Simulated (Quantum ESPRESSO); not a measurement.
# The K absorption edge of Al: what the core hole does

Aluminum (Al), cubic, space group Fm3̄m (No. 225), a = 4.050 Å. Nearest to the absorbing atom are 12 Al at 2.86 Å. Quantum ESPRESSO's XSpectra gave the spectrum, with PBEsol and dipole transitions into the empty bands. Each line is drawn as a Lorentzian of 0.4 eV half width that widens to 1.75 eV at 25 eV.

Both curves are for the same site and scaled to the same mean over the first 20 eV, so a change of the whole doesn't show. Each counts energy from its own Fermi level.

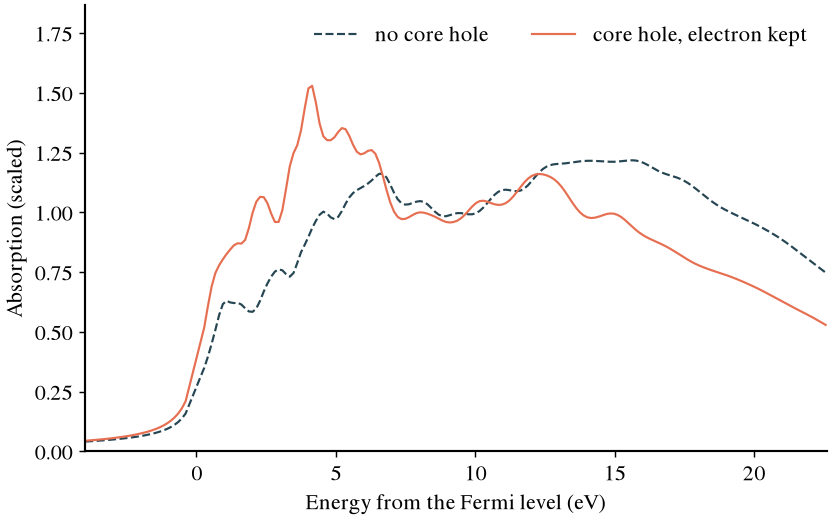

With the hole, the first 6 eV of the scaled curve hold 42 % more weight than without it. Point by point the curves differ by up to 40 % of the greatest height. One expects this: the hole pulls the empty states of its own atom down. The holes repeat every 5.7 Å, close enough that they may still act on each other. At the upper end the intensity may be too low, as the partial waves used there are incomplete.

Unless a measurement is named, the values are calculated.

Wall times of the underlying runs (PBEsol, Al, cutoff 40 Ry), all on 4 MPI ranks of Arm Neoverse V1, shared host:

| program | run | atoms | k-mesh | core hole | wall time |
| --- | --- | --- | --- | --- | --- |
| Quantum ESPRESSO's pw.x | SCF | 1 | 11×11×11 | – | 1.4 s |
| Quantum ESPRESSO's xspectra.x | absorption spectrum | 1 | 12×12×12 | – | 18 s |
| Quantum ESPRESSO's pw.x | SCF | 8 | 6×6×6 | XCH | 7 s |
| Quantum ESPRESSO's xspectra.x | absorption spectrum | 8 | 6×6×6 | XCH | 56 s |

Each time is that of one step. Some steps read the files of earlier runs, which need not all be listed here.

[This study's Quantum ESPRESSO runs used version 7.5.]
